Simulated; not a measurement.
## Preparing AlH3 (Fd-3m) as a host crystal

Aim: the runs on the perfect crystal AlH3 (Fd-3m) that a defect calculation needs first.

Calculated with an electronic-structure code; plane-wave PAW DFT, LDA; relaxation of the host's cell and atoms, in the first sound run; inputs show where later runs differ.

**1. Starting point**

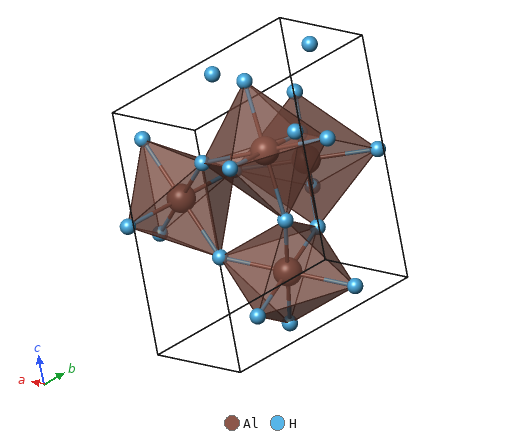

Start, viewed slightly off an axis; aluminium brown, hydrogen blue. Bonds to atoms that aren't drawn are left out. Some periodic images of atoms are drawn too.

**2. Host cell relaxation**

Lattice and positions are set free, within the symmetry that the program keeps.

The input, cell/input.yaml:

```yaml
crystal:
  lattice:
    - [0.0, 4.4893506, 4.4893506]
    - [4.4893506, 0.0, 4.4893506]
    - [4.4893506, 4.4893506, 0.0]
  atoms:
    - { symbol: Al, position: [0.125, 0.625, 0.625] }
    - { symbol: Al, position: [0.625, 0.125, 0.625] }
    - { symbol: Al, position: [0.625, 0.625, 0.125] }
    - { symbol: Al, position: [0.625, 0.625, 0.625] }
    - { symbol: H, position: [0.30509041, 0.30509041, 0.69490959] }
    - { symbol: H, position: [0.69490959, 0.69490959, 0.30509041] }
    - { symbol: H, position: [0.30509041, 0.69490959, 0.30509041] }
    - { symbol: H, position: [0.69490959, 0.30509041, 0.69490959] }
    - { symbol: H, position: [0.69490959, 0.30509041, 0.30509041] }
    - { symbol: H, position: [0.30509041, 0.69490959, 0.69490959] }
    - { symbol: H, position: [0.94490959, 0.94490959, 0.55509041] }
    - { symbol: H, position: [0.55509041, 0.55509041, 0.94490959] }
    - { symbol: H, position: [0.94490959, 0.55509041, 0.94490959] }
    - { symbol: H, position: [0.55509041, 0.94490959, 0.55509041] }
    - { symbol: H, position: [0.55509041, 0.94490959, 0.94490959] }
    - { symbol: H, position: [0.94490959, 0.55509041, 0.55509041] }
basis:
  ecutwfc: 420
  xc_grid: 2
hamiltonian:
  xc: lda
kpoints:
  mp_grid: { grid: [6, 6, 6] }
scf:
  occupations: { method: fixed }
  max_iter: 100
relax:
  f_tol: 0.005
  max_steps: 60
  cell: {}
output:
  forces: true
  stress: true
checkpoint:
  write: "../cell.run"
  compress: false
  write_wavefunctions: false
  write_every: 100000
```

On the command line:

```bash
$ dft run input.yaml --threads 4 --pin off --max-ram 6594MiB --backend cpu --events-out ev --progress --plain --runs-dir out
```

Numbers of over 12 decimals in the logs are rounded to 6 here.

The log of the run:

```text
[... repeated set-up lines and file paths are left out, and long positions are rounded to six places ...]
Engine: dft, aarch64-unknown-linux-gnu
Pseudopotentials: kind: paw
Pseudopotential: Al, paw, valence charge 3, recommended cutoff 420 eV (normal), Al.paw
Pseudopotential: H, paw, valence charge 1, recommended cutoff 420 eV (normal), H.paw
Functional definition: SPW92
  exchange = slater_x
  correlation = pw_c
Crystal: 16 atoms, lattice volume = 180.959 Å³
Basis set: ecut = 420 eV, 3527 PW (Γ), exchange–correlation on 90×90×90 points (8 copies of the dense FFT grid, shifted against one another)
Bands: 28, of which v1, the nominal top of the filled ones, is band 12 counted from 1 (11 counted from 0)
Symmetry: 48 space group operations
Space group: Fd-3m (ITA 227), of the structure as read, at distance tolerance 5.7e-5 Å
k-points: 16 of 216
Non-local potential: Al, projectors of the file, l = 0: 2, l = 1: 2, l = 2: 1
Non-local potential: H, projectors of the file, l = 0: 2, l = 1: 1
PAW form: soft (Blöchl's): semilocal exchange-correlation on the pseudo side does not see the compensation charge
PAW frozen core: Al, regenerated for the run's functional, and the local potential with it (the file was generated under x = pbe(κ = 0.804, μ = 0.219515), c = pbe(β = 0.066725))
PAW one-centre angular grid: Al, 110 points (default); XC on 64 Gauss nodes
PAW one-centre angular grid: H, 110 points (default); XC on 64 Gauss nodes
Initial density: superposition of atomic densities (neutral atoms: chi_scale 0, normalization atom), corrected by the library's trained network
Initial wavefunctions: pseudopotential atomic-orbital guess
Functional: x = slater, c = lda
SCF iter   1: F=—  HF=-2238.993933 eV  |F-HF|=—  |Δ(HF+E_count)|=         —  Δρ=1.18e-2  dr2=1.80e-1  ethr=1.77e-3  ⟨swp⟩=5.2  Hψ=1916  notcnv=0  defer=203
preconditioner: auto → none  [insulator: Δε(μ)=2.691 eV  Ē_g=10.699 eV  n_scr=14 (ndim 8)  ℏωp=13.5 eV  f_vac=0.152  ε∞_Penn≈2.6]
SCF iter   2: F=—  HF=-2238.935968 eV  |F-HF|=—  |Δ(HF+E_count)|=   5.80e-2  Δρ=3.76e-3  dr2=1.84e-2  ethr=7.51e-4  ⟨swp⟩=2.1  Hψ=620  notcnv=0  defer=220
SCF iter   3: F=—  HF=-2238.931626 eV  |F-HF|=—  |Δ(HF+E_count)|=   4.34e-3  Δρ=2.57e-4  dr2=9.99e-5  ethr=7.67e-5  ⟨swp⟩=2.6  Hψ=490  notcnv=0  defer=92
automatic band count: iteration 3 solves 20 bands in place of 28: the levels show a gap, and the empty bands left out lie too high to hold charge; the band table lists the bands solved (type scf.n_extra_bands for more)
SCF iter   4: F=—  HF=-2238.931720 eV  |F-HF|=—  |Δ(HF+E_count)|=   9.40e-5  Δρ=6.98e-5  dr2=6.07e-6  ethr=4.16e-7  ⟨swp⟩=2.4  Hψ=471  notcnv=0  defer=86
iter 5 did not close the SCF: its close was put off for the readings that it lacked (scf_convergence_deferred on its scf_iter line)
SCF iter   5: F=-2238.931727 eV  HF=-2238.931727 eV  |F-HF|=2.13e-9  |Δ(HF+E_count)|=   7.84e-6  Δρ=2.42e-6  dr2=1.26e-8  ethr=2.53e-8  ⟨swp⟩=2.2  Hψ=438  notcnv=0  defer=86
SCF iter   6: F=-2238.931727 eV  HF=-2238.931727 eV  |F-HF|=7.73e-11  |Δ(HF+E_count)|=   5.25e-9  Δρ=2.66e-7  dr2=2.02e-10  ethr=5.24e-11  ⟨swp⟩=2.0  Hψ=1017  notcnv=0
SCF 1 converged in 6 iterations: F = -2238.931727 eV  dr2 = 2.02e-10
  greatest PAW one-centre occupation: 0.402 electrons in one spin orbital (limit 2), on the Al atom at site 0 (counted from 0), in its partial waves of l = 0
relax step   1: F+E_penalty+E_count = -2238.93172749 eV  Δ(F+E_penalty+E_count) = +0.000e0 eV  max|allowed force component| = 7.151e-2 eV/Å  Δτ_max = 0.0000 Å  P = +0.167 GPa  Ω = 180.959 Å³  (6 SCF iters, dr2 threshold 1.00e-7 eV, accepted)
[... the SCF cycles and remarks between the steps are left out from here to the last step ...]
relax step   2: F+E_penalty+E_count = -2238.94228547 eV  Δ(F+E_penalty+E_count) = -1.056e-2 eV  max|allowed force component| = 1.096e-2 eV/Å  Δτ_max = 0.0275 Å  P = +0.033 GPa  Ω = 178.646 Å³  energy of the carried Pulay correction = +2.049e-3 eV  (5 SCF iters, dr2 threshold 3.20e-7 eV, accepted)
relax step   3: F+E_penalty+E_count = -2238.94217741 eV  Δ(F+E_penalty+E_count) = +1.081e-4 eV  max|allowed force component| = 3.601e-4 eV/Å  Δτ_max = 0.0046 Å  P = +0.011 GPa  Ω = 179.177 Å³  energy of the carried Pulay correction = +1.577e-3 eV  (5 SCF iters, dr2 threshold 7.51e-9 eV, accepted)
Initial wavefunctions: pseudopotential atomic-orbital guess (no wavefunctions were taken with the density)
iter 1 solved again at ethr=9.62e-8 eV; its pass at ethr=3.10e-3 eV (dr2=2.31e-5 eV) is discarded
SCF iter   1: F=—  HF=-2238.940480 eV  |F-HF|=—  |Δ(HF+E_count)|=         —  Δρ=2.94e-5  dr2=1.48e-7  ethr=9.62e-8  ⟨swp⟩=3.5  Hψ=2883  notcnv=0  defer=219
SCF iter   2: F=—  HF=-2238.940502 eV  |F-HF|=—  |Δ(HF+E_count)|=   2.18e-5  Δρ=1.47e-5  dr2=3.56e-8  ethr=6.16e-10  ⟨swp⟩=1.8  Hψ=392  notcnv=0  defer=202
SCF iter   3: F=—  HF=-2238.940502 eV  |F-HF|=—  |Δ(HF+E_count)|=   8.77e-8  Δρ=3.52e-7  dr2=1.97e-10  ethr=1.48e-10  ⟨swp⟩=2.0  Hψ=467  notcnv=0  defer=202
SCF iter   4: F=-2238.940502 eV  HF=-2238.940502 eV  |F-HF|=2.27e-12  |Δ(HF+E_count)|=  3.73e-11  Δρ=8.63e-8  dr2=7.18e-12  ethr=1.00e-12  ⟨swp⟩=4.0  Hψ=1080  notcnv=0
SCF 4 converged in 4 iterations: F = -2238.940502 eV  dr2 = 7.18e-12
relax step   4: F+E_penalty+E_count = -2238.94050184 eV  Δ(F+E_penalty+E_count) = +1.676e-3 eV  max|allowed force component| = 3.287e-4 eV/Å  Δτ_max = 0.0000 Å  P = +0.002 GPa  Ω = 179.177 Å³  stress off target by 2.13e-3 GPa  SCF on the basis re-selected at this cell (its energy is not comparable with the rows above)  (4 SCF iters)
basis re-selected at this cell: Δ(F+E_penalty+E_count) = +1.676e-3 eV, ΔP = -0.009 GPa vs the last step (what re-selecting the basis moved, of the pressure what is left beyond the Pulay correction that the steps carried, after the strain that the cell walked [...]
SCF converged after 4 iterations
Free energy (F): -2238.940502 eV
Harris-Foulkes:  -2238.940502 eV  (|F-HF|=2.27e-12)
Internal energy: -2238.940502 eV  (E = F + TS)
E sigma→0 (E₀):  -2238.940502 eV
Fermi energy:    -0.075291 eV
--- Per-component energies (eV) ---
  E_band       = -97.378808
  E_kinetic    = 261.760843
  E_local      = -396.380055  (includes V_loc(G=0)·N_el)
  E_nonlocal   = 58.817759
  E_hartree    = 129.156535
  E_xc         = -263.867575
  E_vxc        = -256.380429  (∫ρ·V_xc dr)
  E_paw        = -1779.016749  (= ΣΔE_a)
  E_vpaw       = -23.494922  (= ΣTr[D̂ρ^β])
  E_aug_tail   = -0.015038  (compensation charges beyond the density's cutoff)
  E_ewald      = -249.619088
  E_core_change = 0.222866  (= ΣΔE_core)
  E_smearing   = -0.000000  (= −TS)
  E_closure    = -0.000000  (closes the sum)
  Σ components = -2238.940502   (vs F -2238.940502, Δ=0.00e0)
--- Forces (eV/Å), atoms counted from 1 ---
  atom   1  Al    -0.00000000    -0.00000000     0.00000000
  atom   2  Al    -0.00000000     0.00000000    -0.00000000
  atom   3  Al    -0.00000000    -0.00000000    -0.00000000
  atom   4  Al    -0.00000000     0.00000000     0.00000000
  atom   5  H      0.00000000     0.00000000    -0.00032866
  atom   6  H      0.00000000     0.00000000     0.00032866
  atom   7  H     -0.00000000    -0.00032866     0.00000000
  atom   8  H     -0.00000000     0.00032866     0.00000000
  atom   9  H     -0.00032866     0.00000000    -0.00000000
  atom  10  H      0.00032866    -0.00000000     0.00000000
  atom  11  H     -0.00000000    -0.00000000     0.00032866
  atom  12  H     -0.00000000    -0.00000000    -0.00032866
  atom  13  H      0.00000000     0.00032866    -0.00000000
  atom  14  H      0.00000000    -0.00032866    -0.00000000
  atom  15  H      0.00032866    -0.00000000     0.00000000
  atom  16  H     -0.00032866     0.00000000     0.00000000
  max |Σ_I F_I| component: 3.09e-19 eV/Å
--- Stress (GPa, compression-positive) ---
        0.002129       0.000000       0.000000
        0.000000       0.002129      -0.000000
        0.000000       0.000000       0.002129
  P = ⅓ Tr σ = 0.0021 GPa (0.021 kbar)
--- Relaxed structure (3 steps of the walk, 3 accepted, 1 SCFs on fresh bases) ---
  F+E_penalty+E_count = -2238.94050184 eV   max|allowed force component| = 3.287e-4 eV/Å   (the final SCF, on the basis selected at the relaxed cell)
  cell:  # Å, volume = 179.1771 Å³
    - [0, 4.474565, 4.474565]
    - [4.474565, 0, 4.474565]
    - [4.474565, 4.474565, 0]
  atoms:
    - { symbol: Al, position: [0.125, 0.625000, 0.625000] }
    - { symbol: Al, position: [0.625000, 0.125, 0.625000] }
    - { symbol: Al, position: [0.625000, 0.625000, 0.125] }
    - { symbol: Al, position: [0.625000, 0.625000, 0.625000] }
    - { symbol: H, position: [0.302537, 0.302537, 0.697463] }
    - { symbol: H, position: [0.697463, 0.697463, 0.302537] }
    - { symbol: H, position: [0.302537, 0.697463, 0.302537] }
    - { symbol: H, position: [0.697463, 0.302537, 0.697463] }
    - { symbol: H, position: [0.697463, 0.302537, 0.302537] }
    - { symbol: H, position: [0.302537, 0.697463, 0.697463] }
    - { symbol: H, position: [0.947463, 0.947463, 0.552537] }
    - { symbol: H, position: [0.552537, 0.552537, 0.947463] }
    - { symbol: H, position: [0.947463, 0.552537, 0.947463] }
    - { symbol: H, position: [0.552537, 0.947463, 0.552537] }
    - { symbol: H, position: [0.552537, 0.947463, 0.947463] }
    - { symbol: H, position: [0.947463, 0.552537, 0.552537] }
```

Wall time 2.4 s (4 threads of Arm Neoverse V2, shared host); peak memory 0.47 GiB.

The steps of the relaxation:

```tsv
step	energy less that of the first step (eV)	largest force component (eV/Å)	pressure (GPa)	volume (Å³)
1	0.0000	0.0715	0.17	180.96
2	-0.0106	0.0110	0.03	178.65
3	-0.0104	0.0004	0.01	179.18
4*	-0.0088	0.0003	0.00	179.18
```

Relaxation steps marked * repeat the geometry before them on a plane-wave basis chosen anew for their cell, so energy and pressure can jump there.

Forces are held to the 48 operations that the run works with; a distortion that breaks them can't arise in this run.

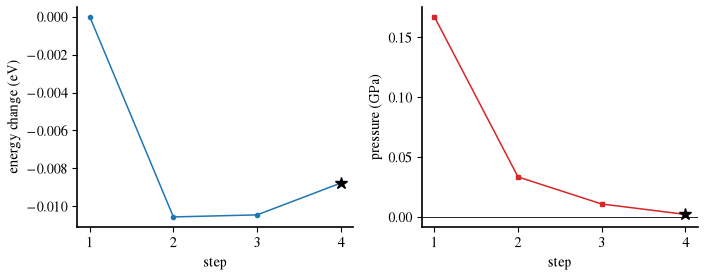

Energy and pressure along the relaxation. Stars mark steps on a basis chosen anew.

```tsv
conventional cell, symmetrised	before	after	change
a (Å)	8.979	8.949	-0.3 %
b (Å)	8.979	8.949	-0.3 %
c (Å)	8.979	8.949	-0.3 %
volume (Å³/atom)	11.31	11.20	-1.0 %
```

The atoms that moved most (Å, as changes of fractional coordinates times the final cell):

```tsv
atom	dx	dy	dz	length
H8	0.000	0.023	0.000	0.023
H15	0.023	0.000	0.000	0.023
H13	0.000	0.023	0.000	0.023
H10	0.023	0.000	0.000	0.023
H11	0.000	0.000	0.023	0.023
H6	0.000	0.000	0.023	0.023
H7	0.000	-0.023	0.000	0.023
H5	0.000	0.000	-0.023	0.023
```

Numbers from this step:

```
pressure : 0.002129 GPa
```

The relaxation ends with a largest force component of 3.3e-4 eV/Å and a pressure of 0.00 GPa.

(Continued in part 2 of 2.)

[Logs are printed without paths, hosts, clocks, repeated set-up lines and the standing remarks that a program may print on its own settings, such as how far it seeks lower states.]

[Hosts, paths, dates, database ids (printed as entryN), source tags and the programs' standing remarks are cut or masked in the printed files.]

[Runs of the host that timed out are not shown.]

[For some hosts the program warned that the k-mesh of the response run may be too coarse for force constants and the static dielectric constant; such warnings are not always shown.]
